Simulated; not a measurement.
# Tl2S5 (P2_12_12_1) as a reference phase

Aim: the relaxed structure and energy per atom of Tl2S5 (P2_12_12_1), a reference for formation energies.

Main program and level: unnamed code; plane-wave PAW DFT, r2SCAN; relaxation of a reference phase for chemical potentials; PAW set soft_1.

### Step 1. Set-up

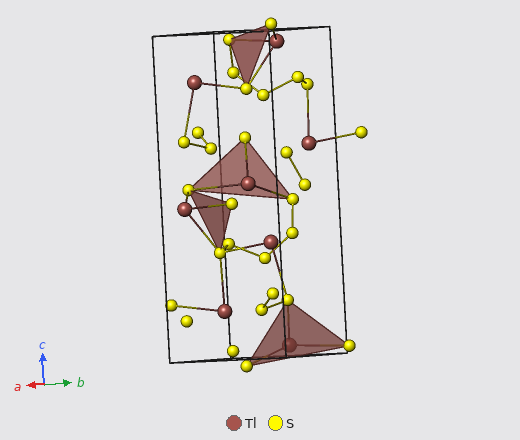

The starting structure, seen slightly off an axis (thallium brown, sulfur yellow). Bonds to atoms that aren't drawn are left out. Some periodic images of atoms are drawn too.

### Step 2. Reference phase

Lattice and positions are set free, within the symmetry that the program keeps.

Input file r2scan/input.yaml:

```yaml
crystal:
  lattice:
    - [6.659342, 0.0, 0.0]
    - [0.0, 6.7971029, 0.0]
    - [0.0, 0.0, 16.8149248]
  atoms:
    - { symbol: Tl, position: [0.43089021, 0.19648668, 0.14700323] }
    - { symbol: Tl, position: [0.93089021, 0.30351332, 0.85299677] }
    - { symbol: Tl, position: [0.56910979, 0.69648668, 0.35299677] }
    - { symbol: Tl, position: [0.06910979, 0.80351332, 0.64700323] }
    - { symbol: Tl, position: [0.18067147, 0.60336596, 0.03349583] }
    - { symbol: Tl, position: [0.68067147, 0.89663404, 0.96650417] }
    - { symbol: Tl, position: [0.81932853, 0.10336596, 0.46650417] }
    - { symbol: Tl, position: [0.31932853, 0.39663404, 0.53349583] }
    - { symbol: S, position: [0.94385401, 0.75198912, 0.8270736] }
    - { symbol: S, position: [0.44385401, 0.74801088, 0.1729264] }
    - { symbol: S, position: [0.05614599, 0.25198912, 0.6729264] }
    - { symbol: S, position: [0.55614599, 0.24801088, 0.3270736] }
    - { symbol: S, position: [0.23554105, 0.826606, 0.85166911] }
    - { symbol: S, position: [0.73554105, 0.673394, 0.14833089] }
    - { symbol: S, position: [0.76445895, 0.326606, 0.64833089] }
    - { symbol: S, position: [0.26445895, 0.173394, 0.35166911] }
    - { symbol: S, position: [0.92234822, 0.56373429, 0.47737523] }
    - { symbol: S, position: [0.42234822, 0.93626571, 0.52262477] }
    - { symbol: S, position: [0.07765178, 0.06373429, 0.02262477] }
    - { symbol: S, position: [0.57765178, 0.43626571, 0.97737523] }
    - { symbol: S, position: [0.07645122, 0.62512672, 0.3752648] }
    - { symbol: S, position: [0.57645122, 0.87487328, 0.6247352] }
    - { symbol: S, position: [0.92354878, 0.12512672, 0.1247352] }
    - { symbol: S, position: [0.42354878, 0.37487328, 0.8752648] }
    - { symbol: S, position: [0.07318284, 0.37737849, 0.30247193] }
    - { symbol: S, position: [0.57318284, 0.12262151, 0.69752807] }
    - { symbol: S, position: [0.92681716, 0.87737849, 0.19752807] }
    - { symbol: S, position: [0.42681716, 0.62262151, 0.80247193] }
basis:
  ecutwfc: 500
  xc_grid: 2
hamiltonian:
  xc: r2scan
  pseudopotentials: { kind: paw, paw: { folder: soft_1 } }
kpoints:
  mp_grid: { grid: [4, 4, 2] }
scf:
  occupations: { method: fermi_dirac, width: 0.01 }
  max_iter: 150
output:
  forces: true
  stress: true
relax:
  f_tol: 0.01
  max_steps: 60
  cell: {}
checkpoint:
  write: "../r2scan.run"
  compress: false
  write_wavefunctions: false
  write_every: 100000
```

Run with:

```sh
$ dft run input.yaml --threads 4 --pin off --max-ram 6594MiB --backend cpu --events-out ev --progress --plain --runs-dir out
```

Numbers of over 12 decimals in the logs are rounded to 6 here.

The log of the run:

```text
[... repeated set-up lines and file paths are left out, and long positions are rounded to six places ...]
Engine: dft, aarch64-unknown-linux-gnu
Pseudopotentials: kind: paw
Pseudopotential: Tl, paw, valence charge 13, recommended cutoff 500 eV (meta_gga), soft_1/Tl.paw
Pseudopotential: S, paw, valence charge 6, recommended cutoff 500 eV (meta_gga), soft_1/S.paw
Functional definition: r2SCAN
  parameter k0 = 0.174
  parameter k1 = 0.065
  parameter a1 = 4.9479
  exchange = r2scan_x(k0 = k0, k1 = k1, a1 = a1)
  correlation = r2scan_c
Crystal: 28 atoms, lattice volume = 761.115 Å³
Basis set: ecut = 500 eV, 19321 PW (Γ), exchange–correlation on 100×100×250 points (8 copies of the dense FFT grid, shifted against one another)
Bands: 140, of which v1, the nominal top of the filled ones, is band 112 counted from 1 (111 counted from 0)
Symmetry: 4 space group operations
Space group: P212121 (ITA 19), of the structure as read, at distance tolerance 9.1e-5 Å
k-points: 18 of 32
Non-local potential: Tl, projectors of the file, l = 0: 2, l = 1: 2, l = 2: 2, l = 3: 1
Non-local potential: S, projectors of the file, l = 0: 2, l = 1: 2, l = 2: 1
PAW form: soft (Blöchl's): semilocal exchange-correlation on the pseudo side does not see the compensation charge
PAW frozen core: Tl, regenerated for the run's functional (the file was generated under x = pbe(κ = 0.804, μ = 0.219515), c = pbe(β = 0.066725))
PAW frozen core: S, regenerated for the run's functional (the file was generated under x = pbe(κ = 0.804, μ = 0.219515), c = pbe(β = 0.066725))
PAW one-centre angular grid: Tl, 590 points (default); XC on 160 Gauss nodes
PAW one-centre angular grid: S, 302 points (default); XC on 160 Gauss nodes
Initial density: superposition of atomic densities (chi_scale 0.1, normalization cell, long waves kept (reshape's long-wave potential 0.36 eV rms))
Initial wavefunctions: pseudopotential atomic-orbital guess
Functional: x = r2scan, c = r2scan; τ floored in thin density (d = 2e-4 eV/Å³)
SCF iter   1: F=—  HF=-109814.527622 eV  |F-HF|=—  |Δ(HF+E_count)|=         —  Δρ=4.26e-2  dr2=3.40e1  dr2_τ=3.65e-1  ethr=3.10e-3  ⟨swp⟩=6.3  Hψ=11078  notcnv=0  defer=150
preconditioner: auto → Resta (q_TF=auto, 2.225 Å⁻¹)  ε∞=3.8  [insulator: Δε(μ)=1.332 eV  Ē_g=11.949 eV  σ=0.010 eV  W_gap=1.00  n_scr=150 (ndim 8)  ℏωp=20.1 eV  f_vac=0.001  D(μ)=0.00/eV (n_scr^D=0)  ε∞_Penn≈3.8]
SCF iter   2: F=—  HF=-109806.504387 eV  |F-HF|=—  |Δ(HF+E_count)|=    8.02e0  Δρ=2.01e-2  dr2=4.58e0  dr2_τ=1.52e-1  ethr=3.10e-3  ⟨swp⟩=3.1  Hψ=4936  notcnv=0  defer=386
SCF iter   3: F=—  HF=-109805.477713 eV  |F-HF|=—  |Δ(HF+E_count)|=    1.03e0  Δρ=6.80e-3  dr2=5.05e-1  dr2_τ=1.10e-2  ethr=2.04e-3  ⟨swp⟩=4.1  Hψ=4843  notcnv=0  defer=245
automatic band count: iteration 3 solves 132 bands in place of 140: the levels show a gap, and the empty bands left out lie too high to hold charge; the band table lists the bands solved (type scf.n_extra_bands for more)
SCF iter   4: F=—  HF=-109805.405124 eV  |F-HF|=—  |Δ(HF+E_count)|=   7.26e-2  Δρ=1.50e-3  dr2=3.70e-2  dr2_τ=2.65e-3  ethr=2.25e-4  ⟨swp⟩=4.8  Hψ=4198  notcnv=0  defer=209
automatic band count: iteration 4 solves 130 bands in place of 132: the levels show a gap, and the empty bands left out lie too high to hold charge; the band table lists the bands solved (type scf.n_extra_bands for more)
SCF iter   5: F=—  HF=-109805.404831 eV  |F-HF|=—  |Δ(HF+E_count)|=   2.93e-4  Δρ=5.89e-4  dr2=3.04e-3  dr2_τ=1.32e-4  ethr=1.65e-5  ⟨swp⟩=3.9  Hψ=4357  notcnv=0  defer=209
SCF iter   6: F=—  HF=-109805.406167 eV  |F-HF|=—  |Δ(HF+E_count)|=   1.34e-3  Δρ=1.40e-4  dr2=2.19e-4  dr2_τ=2.61e-5  ethr=1.36e-6  ⟨swp⟩=2.2  Hψ=4106  notcnv=0  defer=209
SCF iter   7: F=—  HF=-109805.406188 eV  |F-HF|=—  |Δ(HF+E_count)|=   2.08e-5  Δρ=4.06e-5  dr2=1.73e-5  dr2_τ=1.00e-6  ethr=9.77e-8  ⟨swp⟩=2.0  Hψ=3995  notcnv=0  defer=209
SCF iter   8: F=—  HF=-109805.405316 eV  |F-HF|=—  |Δ(HF+E_count)|=   8.72e-4  Δρ=1.35e-5  dr2=2.00e-6  dr2_τ=2.05e-7  ethr=7.73e-9  ⟨swp⟩=2.0  Hψ=4235  notcnv=0  defer=209
SCF iter   9: F=—  HF=-109805.405316 eV  |F-HF|=—  |Δ(HF+E_count)|=   1.60e-7  Δρ=3.42e-6  dr2=1.05e-7  dr2_τ=7.97e-9  ethr=8.94e-10  ⟨swp⟩=2.3  Hψ=4125  notcnv=0  defer=209
SCF iter  10: F=-109805.405316 eV  HF=-109805.405316 eV  |F-HF|=3.51e-9  |Δ(HF+E_count)|=   5.52e-8  Δρ=1.06e-6  dr2=1.26e-8  dr2_τ=1.11e-9  ethr=4.46e-11  ⟨swp⟩=5.0  Hψ=9267  notcnv=0
SCF 1 converged in 10 iterations: F = -109805.405316 eV  dr2 = 1.26e-8
  greatest PAW one-centre occupation: 0.966 electrons in one spin orbital (limit 2), on the Tl atom at site 2 (counted from 0), in its partial waves of l = 2
relax step   1: F+E_penalty+E_count = -109805.40531597 eV  Δ(F+E_penalty+E_count) = +0.000e0 eV  max|allowed force component| = 1.283e-1 eV/Å  Δτ_max = 0.0000 Å  P = +0.278 GPa  Ω = 761.115 Å³  (10 SCF iters, dr2 threshold 1.00e-7 eV, accepted)
[... the SCF cycles and remarks between the steps are left out from here to the last step ...]
relax step   2: F+E_penalty+E_count = -109805.41265280 eV  Δ(F+E_penalty+E_count) = -7.337e-3 eV  max|allowed force component| = 2.374e-2 eV/Å  Δτ_max = 0.0089 Å  P = +0.039 GPa  Ω = 762.360 Å³  energy of the carried Pulay correction = -9.465e-5 eV  (5 SCF iters, dr2 threshold 1.03e-6 eV, accepted)
relax step   3: F+E_penalty+E_count = -109805.41332130 eV  Δ(F+E_penalty+E_count) = -6.685e-4 eV  max|allowed force component| = 7.253e-3 eV/Å  Δτ_max = 0.0073 Å  P = -0.010 GPa  Ω = 762.641 Å³  energy of the carried Pulay correction = -1.159e-4 eV  (6 SCF iters, dr2 threshold 3.52e-8 eV, accepted)
relax step   4: F+E_penalty+E_count = -109805.41364051 eV  Δ(F+E_penalty+E_count) = -3.192e-4 eV  max|allowed force component| = 2.194e-2 eV/Å  Δτ_max = 0.0123 Å  P = -0.027 GPa  Ω = 762.776 Å³  energy of the carried Pulay correction = -1.262e-4 eV  (8 SCF iters, accepted)
relax step   5: F+E_penalty+E_count = -109805.41386496 eV  Δ(F+E_penalty+E_count) = -2.245e-4 eV  max|allowed force component| = 8.889e-3 eV/Å  Δτ_max = 0.0087 Å  P = -0.015 GPa  Ω = 762.859 Å³  energy of the carried Pulay correction = -1.325e-4 eV  (6 SCF iters, dr2 threshold 3.01e-8 eV, accepted)
Initial wavefunctions: pseudopotential atomic-orbital guess (no wavefunctions were taken with the density)
iter 1 solved again at ethr=1.17e-6 eV; its pass at ethr=3.10e-3 eV (dr2=2.62e-3 eV) is discarded
SCF iter   1: F=—  HF=-109805.414888 eV  |F-HF|=—  |Δ(HF+E_count)|=         —  Δρ=4.39e-6  dr2=4.82e-8  dr2_τ=2.45e-8  ethr=1.17e-6  ⟨swp⟩=4.8  Hψ=21048  notcnv=0
eigensolver tolerance schedule: the retry pair's looser diagonalisation over-reported the residual by 54473.01 of it (diagonalisation noise at an unbounded share of the residual, at the tolerance the schedule requests for it); [...]
SCF iter   2: F=—  HF=-109805.414005 eV  |F-HF|=—  |Δ(HF+E_count)|=   8.83e-4  Δρ=2.20e-6  dr2=1.31e-8  dr2_τ=7.59e-9  ethr=2.15e-11  ⟨swp⟩=5.0  Hψ=9003  notcnv=0
SCF iter   3: F=—  HF=-109805.414005 eV  |F-HF|=—  |Δ(HF+E_count)|=   4.87e-8  Δρ=1.40e-6  dr2=5.05e-9  dr2_τ=2.88e-9  ethr=5.85e-12  ⟨swp⟩=1.0  Hψ=2520  notcnv=0
SCF iter   4: F=-109805.414005 eV  HF=-109805.414005 eV  |F-HF|=1.46e-10  |Δ(HF+E_count)|=   3.35e-8  Δρ=1.49e-7  dr2=2.21e-10  dr2_τ=1.63e-11  ethr=1.00e-12  ⟨swp⟩=4.1  Hψ=12948  notcnv=0
SCF 6 converged in 4 iterations: F = -109805.414005 eV  dr2 = 2.21e-10
relax step   6: F+E_penalty+E_count = -109805.41400528 eV  Δ(F+E_penalty+E_count) = -1.403e-4 eV  max|allowed force component| = 8.890e-3 eV/Å  Δτ_max = 0.0000 Å  P = -0.015 GPa  Ω = 762.859 Å³  stress off target by 1.77e-2 GPa  SCF on the basis re-selected at this cell (its energy is not comparable with the rows above)  (4 SCF iters)
basis re-selected at this cell: Δ(F+E_penalty+E_count) = -1.403e-4 eV, ΔP = +0.000 GPa vs the last step (what re-selecting the basis moved, of the pressure what is left beyond the Pulay correction that the steps carried, after the strain that the cell walked [...]
SCF converged after 4 iterations
Free energy (F): -109805.414005 eV
Harris-Foulkes:  -109805.414005 eV  (|F-HF|=1.46e-10)
Internal energy: -109805.414005 eV  (E = F + TS)
E sigma→0 (E₀):  -109805.414005 eV
Fermi energy:    5.857477 eV
--- Per-component energies (eV) ---
  E_band       = -644.610171
  E_kinetic    = 4215.270173
  E_local      = -11545.865950  (includes V_loc(G=0)·N_el)
  E_nonlocal   = 3222.477071
  E_hartree    = 4158.184733
  E_xc         = -3067.768339
  E_vxc        = -2855.308724  (∫ρ·V_xc dr)
  E_paw        = -94026.238271  (= ΣΔE_a)
  E_vpaw       = -2164.141131  (= ΣTr[D̂ρ^β])
  E_aug_tail   = -0.000130  (compensation charges beyond the density's cutoff)
  E_vtau       = 166.588958  (kinetic-family band-sum trace: ∫τ·v_τ [+ j·A + Jᵃ·Aᵃ] dr)
  E_ewald      = -12767.594385
  E_core_change = 6.121094  (= ΣΔE_core)
  E_smearing   = -0.000000  (= −TS)
  E_closure    = 0.000000  (closes the sum)
  Σ components = -109805.414005   (vs F -109805.414005, Δ=0.00e0)
--- Forces (eV/Å), atoms counted from 1 ---
  atom   1  Tl    -0.00036480    -0.00037144    -0.00088248
  atom   2  Tl    -0.00036480     0.00037144     0.00088248
  atom   3  Tl     0.00036480    -0.00037144     0.00088248
  atom   4  Tl     0.00036480     0.00037144    -0.00088248
  atom   5  Tl    -0.00129583     0.00176303    -0.00183230
  atom   6  Tl    -0.00129583    -0.00176303     0.00183230
  atom   7  Tl     0.00129583     0.00176303     0.00183230
  atom   8  Tl     0.00129583    -0.00176303    -0.00183230
  atom   9  S      0.00888951     0.00294913    -0.00090758
  atom  10  S      0.00888951    -0.00294913     0.00090758
  atom  11  S     -0.00888951     0.00294913     0.00090758
  atom  12  S     -0.00888951    -0.00294913    -0.00090758
  atom  13  S     -0.00380892    -0.00772799    -0.00279911
  atom  14  S     -0.00380892     0.00772799     0.00279911
  atom  15  S      0.00380892    -0.00772799     0.00279911
  atom  16  S      0.00380892     0.00772799    -0.00279911
  atom  17  S      0.00110026     0.00122319    -0.00287487
  atom  18  S      0.00110026    -0.00122319     0.00287487
  atom  19  S     -0.00110026     0.00122319     0.00287487
  atom  20  S     -0.00110026    -0.00122319    -0.00287487
  atom  21  S     -0.00019363    -0.00573684    -0.00350397
  atom  22  S     -0.00019363     0.00573684     0.00350397
  atom  23  S      0.00019363    -0.00573684     0.00350397
  atom  24  S      0.00019363     0.00573684    -0.00350397
  atom  25  S      0.00252921    -0.00033457     0.00824782
  atom  26  S      0.00252921     0.00033457    -0.00824782
  atom  27  S     -0.00252921    -0.00033457    -0.00824782
  atom  28  S     -0.00252921     0.00033457     0.00824782
  max |Σ_I F_I| component: 3.04e-18 eV/Å
--- Stress (GPa, compression-positive) ---
       -0.017718      -0.000000       0.000000
       -0.000000      -0.014969       0.000000
        0.000000       0.000000      -0.012657
  P = ⅓ Tr σ = -0.0151 GPa (-0.151 kbar)
--- Relaxed structure (5 steps of the walk, 5 accepted, 1 SCFs on fresh bases) ---
  F+E_penalty+E_count = -109805.41400528 eV   max|allowed force component| = 8.890e-3 eV/Å   (the final SCF, on the basis selected at the relaxed cell)
  cell:  # Å, volume = 762.8590 Å³
    - [6.674875, 0, -3.002935068709571e-19]
    - [0, 6.807175, 0]
    - [-7.582449941696089e-19, 0, 16.789362]
  atoms:
    - { symbol: Tl, position: [0.426737, 0.195403, 0.147639] }
    - { symbol: Tl, position: [0.926737, 0.304597, 0.852361] }
    - { symbol: Tl, position: [0.573263, 0.695403, 0.352361] }
    - { symbol: Tl, position: [0.073263, 0.804597, 0.647639] }
    - { symbol: Tl, position: [0.178782, 0.602880, 0.034077] }
    - { symbol: Tl, position: [0.678782, 0.897120, 0.965923] }
    - { symbol: Tl, position: [0.821218, 0.102880, 0.465923] }
    - { symbol: Tl, position: [0.321218, 0.397120, 0.534077] }
    - { symbol: S, position: [0.940281, 0.752194, 0.827140] }
    - { symbol: S, position: [0.440281, 0.747806, 0.172860] }
    - { symbol: S, position: [0.059719, 0.252194, 0.672860] }
    - { symbol: S, position: [0.559719, 0.247806, 0.327140] }
    - { symbol: S, position: [0.232262, 0.827106, 0.852433] }
    - { symbol: S, position: [0.732262, 0.672894, 0.147567] }
    - { symbol: S, position: [0.767738, 0.327106, 0.647567] }
    - { symbol: S, position: [0.267738, 0.172894, 0.352433] }
    - { symbol: S, position: [0.926426, 0.565831, 0.477683] }
    - { symbol: S, position: [0.426426, 0.934169, 0.522317] }
    - { symbol: S, position: [0.073574, 0.065831, 0.022317] }
    - { symbol: S, position: [0.573574, 0.434169, 0.977683] }
    - { symbol: S, position: [0.080837, 0.626013, 0.374945] }
    - { symbol: S, position: [0.580837, 0.873987, 0.625055] }
    - { symbol: S, position: [0.919163, 0.126013, 0.125055] }
    - { symbol: S, position: [0.419163, 0.373987, 0.874945] }
    - { symbol: S, position: [0.076432, 0.376484, 0.302484] }
    - { symbol: S, position: [0.576432, 0.123516, 0.697516] }
    - { symbol: S, position: [0.923568, 0.876484, 0.197516] }
    - { symbol: S, position: [0.423568, 0.623516, 0.802484] }
```

The job ended after 6.4 min (4 threads of Arm Neoverse V2, shared host; peak memory 3.5 GiB).

The steps of the relaxation:

| step | energy less that of the first step (eV) | largest force component (eV/Å) | pressure (GPa) | volume (Å³) |
| --- | --- | --- | --- | --- |
| 1 | 0.0000 | 0.1283 | 0.28 | 761.11 |
| 2 | -0.0073 | 0.0237 | 0.04 | 762.36 |
| 3 | -0.0080 | 0.0073 | -0.01 | 762.64 |
| 4 | -0.0083 | 0.0219 | -0.03 | 762.78 |
| 5 | -0.0085 | 0.0089 | -0.02 | 762.86 |
| 6* | -0.0087 | 0.0089 | -0.02 | 762.86 |

Relaxation steps marked * repeat the geometry before them on a plane-wave basis chosen anew for their cell, so energy and pressure can jump there.

Forces are held to the 4 operations that the run works with; a distortion that breaks them can't arise in this run.

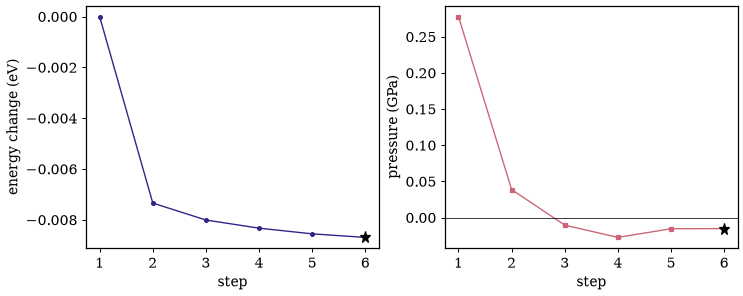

Energy and pressure along the relaxation. Stars mark steps on a basis chosen anew.

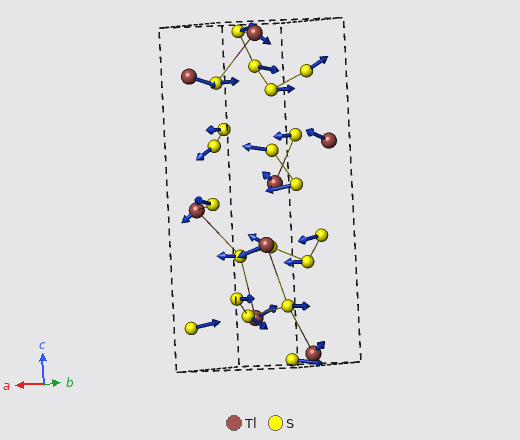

Displacements in the relaxation, exaggerated, measured against the changing cell; the longest in the cell stands for 0.03 Å. Bonds to atoms that aren't drawn are left out.

```
conventional cell, symmetrised  before   after  change
                         a (Å)   6.659   6.675  +0.2 %
                         b (Å)   6.797   6.807  +0.1 %
                         c (Å)  16.815  16.789  -0.2 %
              volume (Å³/atom)   27.18   27.24  +0.2 %
```

The atoms that moved most (Å, as changes of fractional coordinates times the final cell):

```csv
atom,dx,dy,dz,length
S17,0.027,0.014,0.005,0.031
S19,-0.027,0.014,-0.005,0.031
S18,0.027,-0.014,-0.005,0.031
S20,-0.027,-0.014,0.005,0.031
Tl3,0.028,-0.007,-0.011,0.031
Tl1,-0.028,-0.007,0.011,0.031
Tl4,0.028,0.007,0.011,0.031
Tl2,-0.028,0.007,-0.011,0.031
```

Final coordinates:

```xyz
28
Lattice="6.6749 0.0000 0.0000 0.0000 6.8072 0.0000 0.0000 0.0000 16.7894" Properties=species:S:1:pos:R:3 pbc="T T T"
Tl    2.8484    1.3301    2.4788
Tl    6.1859    2.0734   14.3106
Tl    3.8265    4.7337    5.9159
Tl    0.4890    5.4770   10.8735
Tl    1.1933    4.1039    0.5721
Tl    4.5308    6.1069   16.2172
Tl    5.4815    0.7003    7.8226
Tl    2.1441    2.7033    8.9668
S     6.2763    5.1203   13.8871
S     2.9388    5.0904    2.9022
S     0.3986    1.7167   11.2969
S     3.7361    1.6869    5.4925
S     1.5503    5.6303   14.3118
S     4.8878    4.5805    2.4775
S     5.1246    2.2267   10.8722
S     1.7871    1.1769    5.9171
S     6.1838    3.8517    8.0200
S     2.8463    6.3591    8.7694
S     0.4911    0.4481    0.3747
S     3.8285    2.9555   16.4147
S     0.5396    4.2614    6.2951
S     3.8770    5.9494   10.4943
S     6.1353    0.8578    2.0996
S     2.7979    2.5458   14.6898
S     0.5102    2.5628    5.0785
S     3.8476    0.8408   11.7109
S     6.1647    5.9664    3.3162
S     2.8273    4.2444   13.4732
```

This step gave:

```
energy per atom on the program's zero : -3921.6219 eV
```

The relaxation ends with a largest force component of 0.0089 eV/Å and a pressure of -0.02 GPa.

### Step 3. Outcome

```json
{
 "formation energy from Tl (hcp) and S (Pnnm)": "-0.208 eV/atom",
 "volume per atom, start and end": "27.18 and 27.24 Å³",
 "cell vectors at the end, lengths": "6.675, 6.807, 16.789 Å"
}
```

The cell grew by 0.2 % in volume. From the first step to the last the energy fell by 0.009 eV, across changes of basis, and the largest move was 0.031 Å (S17 and 7 other atoms alike). The energy per atom is on the program's own zero and has a meaning only in differences between runs alike.

[Logs are printed without paths, hosts, clocks, repeated set-up lines and the standing remarks that a program may print on its own settings, such as how far it seeks lower states.]

[Elemental Th, Pa, Ac and Ra were run at their measured lattice, without relaxation.]

[Hosts, paths, dates, database ids (printed as entryN), source tags and the programs' standing remarks are cut or masked in the printed files.]
